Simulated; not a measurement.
## SrTiO3 (I4/mcm): the PBE gap against the k mesh of the density

Aim: see how gap, energy and time of SrTiO3 (I4/mcm) follow the k mesh of the density.

Calculated with an electronic-structure code; DFT, PBE, plane waves, PAW.

## Step 1: The starting structure

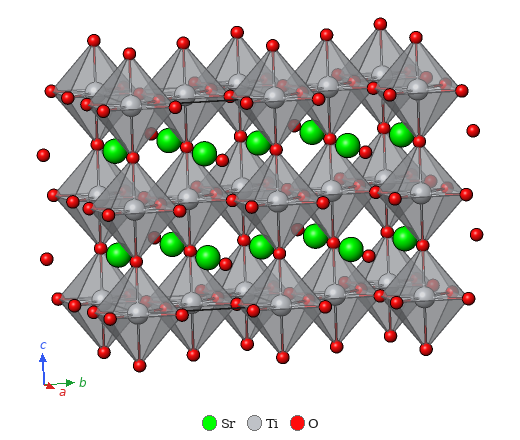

Start, viewed slightly off an axis; strontium green, titanium light grey, oxygen red. 1×2×1 cells are drawn. This picture shows the conventional cell, with its axes. Some periodic images of atoms are drawn too.

The cell and positions come from the Crystallography Open Database and are kept as given unless a step says otherwise. The default PAW set here is soft_2. Its files were made with PBE.

## Step 2: k mesh of the density: 2×2×2

input.yaml reads:

```yaml
crystal:
  lattice:
    - [-2.7555, 2.7555, 3.898]
    - [2.7555, -2.7555, 3.898]
    - [2.7555, 2.7555, -3.898]
  atoms:
    - { symbol: Sr, position: [0.75, 0.25, 0.5] }
    - { symbol: Sr, position: [0.25, 0.75, 0.5] }
    - { symbol: Ti, position: [0.0, 0.0, 0.0] }
    - { symbol: Ti, position: [0.5, 0.5, 0.0] }
    - { symbol: O, position: [0.25, 0.25, 0.0] }
    - { symbol: O, position: [0.75, 0.75, 0.0] }
    - { symbol: O, position: [0.7451, 0.2451, 0.9902] }
    - { symbol: O, position: [0.2451, 0.2549, 0.5] }
    - { symbol: O, position: [0.2549, 0.7549, 0.0098] }
    - { symbol: O, position: [0.7549, 0.7451, 0.5] }
kpoints:
  mp_grid: { grid: [2, 2, 2] }
  band_path:
    path:
      - [0.0, 0.0, 0.0]
      - [0.0, 0.0, 0.5]
      - [0.25, 0.25, 0.25]
      - [0.0, 0.5, 0.0]
      - [0.5, 0.5, -0.5]
      - [0.37492725, 0.62507275, -0.37492725]
      - [-0.37492725, 0.37492725, 0.37492725]
      - [-0.24985449, 0.24985449, 0.5]
    npoints: 1
hamiltonian:
  xc: pbe
scf:
  occupations: { method: fixed }
  n_extra_bands: 7
output:
  eigenvalues: true
  forces: true
  stress: true
  write_density: true
  write_potential: true
  elf: true
  volumetric_format: npy
```

Started as:

```bash
dft run input.yaml --threads 3 --pin off --max-ram 92160MiB --backend cuda --events-out ev --progress --plain --runs-dir out --devices 1 --max-vram 13GiB
```

Numbers of over 12 decimals in the logs are rounded to 6 here.

Output:

```text
scf.n_extra_bands = 7 over 40 filled bands (N_el = 80.0): the run solves 47 bands
GPUs: using 1 of 1 available (devices: 1).
Engine: dft, x86_64-unknown-linux-gnu
Pseudopotentials: kind: paw
Pseudopotential: Sr, paw, valence charge 10, recommended cutoff 420 eV (normal), Sr.paw
Pseudopotential: Ti, paw, valence charge 12, recommended cutoff 420 eV (normal), Ti.paw
Pseudopotential: O, paw, valence charge 6, recommended cutoff 420 eV (normal), O.paw
Functional definition: PBE
  parameter kappa = 0.804
  parameter beta = 0.066725
  exchange = pbe_x(kappa = kappa, mu = beta*pi^2/3)
  correlation = pbe_c(beta = beta)
concurrent solve slots: 2 of 3 are kept, ahead of what memory takes: no pass of the eigensolver takes more rounds on 2
device memory: the entry about to start is reckoned to put 2.4 GiB on a device that reports 37.8 GiB free (of which the cap on the GPU budget leaves the run 13.0 GiB)
GPU FFT provider: cuFFT
GPU libraries: cuBLAS 13.8.2, cuFFT 12.4.0, cuSOLVER 12.3.4
Crystal: 10 atoms, lattice volume = 118.387 Å³
Basis set: ecut = 420 eV, 2277 PW (Γ), exchange–correlation on 80×80×80 points (8 copies of the dense FFT grid, shifted against one another)
Bands: 47, of which v1, the nominal top of the filled ones, is band 40 counted from 1 (39 counted from 0)
Symmetry: 16 space group operations
Space group: I4/mcm (ITA 140), of the structure as read, at distance tolerance 4.9e-5 Å
k-points: 4 of 8
Non-local potential: Sr, projectors of the file, l = 0: 3, l = 1: 2, l = 2: 2
Non-local potential: Ti, projectors of the file, l = 0: 3, l = 1: 2, l = 2: 3, l = 3: 1
Non-local potential: O, projectors of the file, l = 0: 2, l = 1: 2, l = 2: 1
PAW form: soft (Blöchl's): semilocal exchange-correlation on the pseudo side does not see the compensation charge
PAW one-centre angular grid: Sr, 110 points (default); XC on 64 Gauss nodes
PAW one-centre angular grid: Ti, 590 points (default); XC on 64 Gauss nodes
PAW one-centre angular grid: O, 110 points (default); XC on 64 Gauss nodes
Initial density: superposition of atomic densities (neutral atoms: chi_scale 0, normalization atom), corrected by the library's trained network
Initial wavefunctions: pseudopotential atomic-orbital guess
GPU buffer pool allocated for 64000 grid points (all kernels)
GPU transforms: local potential and band sums: pruned to the plane-wave sphere, on 40×40×40
Functional: x = pbe(κ = 0.804, μ = 0.219515), c = pbe(β = 0.066725)
SCF iter   1: F=—  HF=-15508.566922 eV  |F-HF|=—  |Δ(HF+E_count)|=         —  Δρ=5.38e-3  dr2=3.14e-2  ethr=1.77e-3  ⟨swp⟩=4.5  Hψ=732  notcnv=0  defer=11
preconditioner: auto → Resta (q_TF=auto, 2.556 Å⁻¹)  ε∞=6.4  [insulator: Δε(μ)=1.885 eV  Ē_g=11.416 eV  n_scr=26 (ndim 8)  ℏωp=26.4 eV  f_vac=0.000  ε∞_Penn≈6.4]
SCF iter   2: F=—  HF=-15508.560283 eV  |F-HF|=—  |Δ(HF+E_count)|=   6.64e-3  Δρ=2.53e-3  dr2=4.04e-3  ethr=3.92e-5  ⟨swp⟩=3.0  Hψ=324  notcnv=0  defer=15
SCF iter   3: F=—  HF=-15508.559803 eV  |F-HF|=—  |Δ(HF+E_count)|=   4.80e-4  Δρ=1.05e-3  dr2=5.32e-4  ethr=5.05e-6  ⟨swp⟩=2.2  Hψ=268  notcnv=0  defer=18
SCF iter   4: F=—  HF=-15508.559889 eV  |F-HF|=—  |Δ(HF+E_count)|=   8.63e-5  Δρ=2.10e-4  dr2=3.79e-5  ethr=6.65e-7  ⟨swp⟩=2.5  Hψ=306  notcnv=0  defer=11
SCF iter   5: F=—  HF=-15508.559752 eV  |F-HF|=—  |Δ(HF+E_count)|=   1.37e-4  Δρ=5.24e-5  dr2=2.85e-6  ethr=4.74e-8  ⟨swp⟩=2.5  Hψ=305  notcnv=0  defer=8
SCF iter   6: F=—  HF=-15508.559752 eV  |F-HF|=—  |Δ(HF+E_count)|=   4.59e-7  Δρ=1.49e-5  dr2=1.65e-7  ethr=3.56e-9  ⟨swp⟩=2.0  Hψ=294  notcnv=0  defer=8
SCF iter   7: F=-15508.559752 eV  HF=-15508.559752 eV  |F-HF|=4.91e-8  |Δ(HF+E_count)|=  7.53e-10  Δρ=8.23e-6  dr2=6.36e-8  ethr=1.25e-10  ⟨swp⟩=17.5  Hψ=1629  notcnv=0
SCF 1 converged in 7 iterations: F = -15508.559752 eV  dr2 = 6.36e-8
[...]
device memory: the entry about to start is reckoned to put 2.5 GiB on a device that reports 37.7 GiB free (of which the cap on the GPU budget leaves the run 13.0 GiB)
NSCF: frozen V_eff on 8 k-points
SCF converged after 7 iterations
Free energy (F): -15508.559752 eV
Harris-Foulkes:  -15508.559752 eV  (|F-HF|=4.91e-8)
Internal energy: -15508.559752 eV  (E = F + TS)
E sigma→0 (E₀):  -15508.559752 eV
Fermi energy:    10.137797 eV
--- Per-component energies (eV) ---
  E_band       = -401.704821
  E_kinetic    = 2099.689932
  E_local      = -4753.617285  (includes V_loc(G=0)·N_el)
  E_nonlocal   = 696.069494
  E_hartree    = 1665.440304
  E_xc         = -993.893056
  E_vxc        = -1145.775126  (∫ρ·V_xc dr)
  E_paw        = -8427.800786  (= ΣΔE_a)
  E_vpaw       = -628.967001  (= ΣTr[D̂ρ^β])
  E_aug_tail   = 0.015283  (compensation charges beyond the density's cutoff)
  E_ewald      = -5794.463639
  E_smearing   = -0.000000  (= −TS)
  E_closure    = 0.000000  (closes the sum)
  Σ components = -15508.559752   (vs F -15508.559752, Δ=0.00e0)
--- Forces (eV/Å), atoms counted from 1 ---
  atom   1  Sr    -0.00000000     0.00000000     0.00000000
  atom   2  Sr     0.00000000     0.00000000     0.00000000
  atom   3  Ti     0.00000000    -0.00000000     0.00000000
  atom   4  Ti     0.00000000     0.00000000     0.00000000
  atom   5  O      0.00000000     0.00000000    -0.00000000
  atom   6  O      0.00000000     0.00000000    -0.00000000
  atom   7  O     -0.02461374    -0.02461374     0.00000000
  atom   8  O      0.02461374    -0.02461374     0.00000000
  atom   9  O      0.02461374     0.02461374     0.00000000
  atom  10  O     -0.02461374     0.02461374     0.00000000
  max |Σ_I F_I| component: 1.04e-17 eV/Å
--- Stress (GPa, compression-positive) ---
        6.315828       0.000000       0.000000
        0.000000       6.315828      -0.000000
        0.000000       0.000000       6.299345
  P = ⅓ Tr σ = 6.3103 GPa (63.103 kbar)
--- Band table (eV) ---
  k-point 0: bands = [... 36 lower, 9.7929, 10.1318, 10.1378, 10.1378, 11.9269, 11.9269, 11.9275, 14.3820, ... 3 higher]
  k-point 1: bands = [... 36 lower, 8.5712, 9.4111, 9.4115, 10.0507, 12.0903, 13.8764, 13.8771, 13.8813, ... 3 higher]
  k-point 2: bands = [... 36 lower, 9.2241, 9.2241, 9.5112, 9.5112, 13.4328, 13.4328, 13.4874, 13.4874, ... 3 higher]
  k-point 3: bands = [... 36 lower, 8.5666, 9.4136, 9.4136, 10.0499, 12.0919, 13.8592, 13.8592, 13.9037, ... 3 higher]
```

It took 5 s on 1 × NVIDIA H100 80GB HBM3 (shared by 6 runs) with 3 threads of AMD EPYC 7R13 (Zen 3), shared host; peak memory 0.94 GiB; 5.8 s of CPU time.

This step gave:

| Quantity | Value |
| --- | --- |
| pressure | 6.310 GPa |
| gap | 1.789 eV |
| valence top at | Γ |
| conduction bottom at | Γ |
| least direct gap | 1.789 eV |

The gap is direct, at Γ.

## Step 3: k mesh of the density: 4×4×4

input.yaml: that of step 2 with these lines changed.

```diff
@@ -17,3 +17,3 @@
 kpoints:
-  mp_grid: { grid: [2, 2, 2] }
+  mp_grid: { grid: [4, 4, 4] }
   band_path:
```

Output:

```text
[...]
GPUs: using 1 of 1 available (devices: 1).
[...]
GPU FFT provider: cuFFT
GPU libraries: cuBLAS 13.8.2, cuFFT 12.4.0, cuSOLVER 12.3.4
Crystal: 10 atoms, lattice volume = 118.387 Å³
Basis set: ecut = 420 eV, 2277 PW (Γ), exchange–correlation on 80×80×80 points (8 copies of the dense FFT grid, shifted against one another)
[...]
k-point 0: bands = [... 36 lower, 9.7353, 10.0677, 10.0738, 10.0738, 11.9747, 11.9747, 11.9755, 14.4376, ... 3 higher]
  k-point 1: bands = [... 36 lower, 9.4058, 9.4918, 9.4919, 10.0307, 12.0558, 13.0389, 13.0401, 14.1989, ... 3 higher]
  k-point 2: bands = [... 36 lower, 8.5181, 9.3564, 9.3567, 9.9880, 12.1413, 13.9095, 13.9102, 13.9173, ... 3 higher]
  k-point 12: bands = [... 36 lower, 8.5137, 9.3588, 9.3588, 9.9871, 12.1429, 13.8932, 13.8932, 13.9386, ... 3 higher]
[key lines of the parts left out:]
SCF converged after 6 iterations
Free energy (F): -15508.913528 eV
Fermi energy:    10.073751 eV
P = ⅓ Tr σ = 5.4600 GPa (54.600 kbar)
```

It took 10 s on 1 × NVIDIA H100 80GB HBM3 (shared by 6 runs) with 3 threads; peak memory 0.96 GiB; 9.1 s of CPU time.

Numbers from this step:

```yaml
pressure: 5.460 GPa
gap: 1.901 eV
valence_top_at: Γ
conduction_bottom_at: Γ
least_direct_gap: 1.901 eV
```

The gap is 1.901 eV, +0.112 eV from the run before at this level.

## Step 4: k mesh of the density: 6×6×6 (the default)

input.yaml, the sections that differ from step 3:

```yaml
kpoints:
  mp_grid: { grid: [6, 6, 6] }
  band_path:
    path:
      - [[0.0, 0.0, 0.0], [0.0, 0.0, 0.5], [0.25, 0.25, 0.25], [0.0, 0.5, 0.0], [0.0, 0.0, 0.0], [0.5, 0.5, -0.5], [0.37492725, 0.62507275, -0.37492725]]
      - [[-0.37492725, 0.37492725, 0.37492725], [0.0, 0.0, 0.0]]
      - [[0.0, 0.0, 0.5], [-0.24985449, 0.24985449, 0.5]]
      - [[0.5, 0.5, -0.24985449], [0.5, 0.5, -0.5]]
    npoints: 10
scf:
  occupations: { method: fermi_dirac, width: 0.02 }
  n_extra_bands: 7
# crystal, hamiltonian, output: as in step 3
```

Output:

```text
[...]
GPUs: using 1 of 1 available (devices: 1).
[...]
GPU FFT provider: cuFFT
GPU libraries: cuBLAS 13.8.2, cuFFT 12.4.0, cuSOLVER 12.3.4
Crystal: 10 atoms, lattice volume = 118.387 Å³
Basis set: ecut = 420 eV, 2277 PW (Γ), exchange–correlation on 80×80×80 points (8 copies of the dense FFT grid, shifted against one another)
[...]
k-point 0: bands = [... 36 lower, 9.7345, 10.0668, 10.0728, 10.0728, 11.9762, 11.9762, 11.9770, 14.4395, ... 3 higher]
  k-point 1: bands = [... 36 lower, 9.5846, 9.7484, 9.7496, 10.0512, 12.0163, 12.5511, 12.5523, 14.3684, ... 3 higher]
  k-point 2: bands = [... 36 lower, 9.0161, 9.4180, 9.4180, 10.0084, 12.0996, 13.4873, 13.4881, 14.0510, ... 3 higher]
  k-point 29: bands = [... 36 lower, 8.5129, 9.3580, 9.3580, 9.9861, 12.1445, 13.8945, 13.8945, 13.9400, ... 3 higher]
[key lines of the parts left out:]
SCF converged after 6 iterations
Free energy (F): -15508.916366 eV
Fermi energy:    11.027328 eV
P = ⅓ Tr σ = 5.4512 GPa (54.512 kbar)
```

Run time: 14 s. Hardware: 1 × NVIDIA H100 80GB HBM3 (shared by 6 runs) with 3 threads; peak memory 0.98 GiB.

Numbers from this step:

| Item | Value |
| --- | --- |
| pressure | 5.451 GPa |
| gap | 1.903 eV |
| valence top at | Γ |
| conduction bottom at | Γ |
| least direct gap | 1.903 eV |

The gap is 1.903 eV, +0.003 eV from the run before at this level.

## Step 5: k mesh of the density: 8×8×8

input.yaml, the sections that differ from step 4:

```yaml
kpoints:
  mp_grid: { grid: [8, 8, 8] }
  band_path:
    path:
      - [0.0, 0.0, 0.0]
      - [0.0, 0.0, 0.5]
      - [0.25, 0.25, 0.25]
      - [0.0, 0.5, 0.0]
      - [0.5, 0.5, -0.5]
      - [0.37492725, 0.62507275, -0.37492725]
      - [-0.37492725, 0.37492725, 0.37492725]
      - [-0.24985449, 0.24985449, 0.5]
    npoints: 1
scf:
  occupations: { method: fixed }
  n_extra_bands: 7
output:
  eigenvalues: true
  forces: true
  stress: true
# crystal, hamiltonian: as in step 4
```

Output:

```text
[...]
GPUs: using 1 of 1 available (devices: 1).
[...]
GPU FFT provider: cuFFT
GPU libraries: cuBLAS 13.8.2, cuFFT 12.4.0, cuSOLVER 12.3.4
Crystal: 10 atoms, lattice volume = 118.387 Å³
Basis set: ecut = 420 eV, 2277 PW (Γ), exchange–correlation on 80×80×80 points (8 copies of the dense FFT grid, shifted against one another)
[...]
k-point 0: bands = [... 36 lower, 9.7344, 10.0666, 10.0727, 10.0727, 11.9763, 11.9763, 11.9770, 14.4395, ... 3 higher]
  k-point 1: bands = [... 36 lower, 9.6354, 9.8825, 9.8852, 10.0599, 11.9996, 12.3278, 12.3290, 14.4309, ... 3 higher]
  k-point 2: bands = [... 36 lower, 9.4048, 9.4909, 9.4910, 10.0297, 12.0574, 13.0402, 13.0414, 14.2004, ... 3 higher]
  k-point 58: bands = [... 36 lower, 8.5128, 9.3579, 9.3579, 9.9860, 12.1446, 13.8946, 13.8946, 13.9400, ... 3 higher]
[key lines of the parts left out:]
SCF converged after 6 iterations
Free energy (F): -15508.916314 eV
Fermi energy:    10.072680 eV
P = ⅓ Tr σ = 5.4512 GPa (54.512 kbar)
```

It took 14 s on 1 × NVIDIA H100 80GB HBM3 (shared by 6 runs) with 3 threads; peak memory 0.95 GiB.

Numbers from this step:

* pressure: 5.451 GPa
* gap: 1.904 eV
* valence top at: Γ
* conduction bottom at: Γ
* least direct gap: 1.904 eV

The gap is 1.904 eV, as in the run before at this level.

## Step 6: The series

Differences are against the last row; a negative gap means that bands overlap, and a run with a band path holds that path's time. Times are wall times on 1 × NVIDIA H100 80GB HBM3 (shared by 6 runs) with 3 threads of AMD EPYC 7R13 (Zen 3), shared host, good to a factor of about two.

```csv
k mesh of the density,gap (eV),direct gap (eV),gap error (eV),energy error (meV/atom),irreducible k,time
2×2×2,1.789,1.789,−0.114,+35.7,4,5 s
4×4×4,1.901,1.901,−0.003,+0.3,13,10 s
6×6×6,1.903,1.903,−0.0001,+0.0,30,14 s
8×8×8,1.904,1.904,+0.000,+0.0,59,14 s
```

## Step 7: Results

* 2×2×2: 1.789 eV
* 4×4×4: 1.901 eV
* 6×6×6: 1.903 eV
* 8×8×8: 1.904 eV

What this shows: The gap holds to 0.02 eV from 4×4×4 on. At 2×2×2 the gap is off by −0.114 eV and the energy by +36 meV/atom. The gap is read over the mesh and added points near the edges, so meshes differ mainly through the density and, for a hybrid, the exchange operator.

[Paths, hosts, dates, memory and timing lines, banners, echoed tables and standing remarks are left out of the program output.]

[Logs are printed without paths, hosts, clocks, repeated set-up lines and the standing remarks that a program may print on its own settings, such as how far it seeks lower states.]

[Runs of the session that timed out or met a known fault of the program may be left out.]

[Cells called generated may have been cut or substituted from an entry of the Crystallography Open Database or the Materials Project.]

[Hosts, paths, dates, database ids (printed as entryN), source tags and the programs' standing remarks are cut or masked in the printed files.]
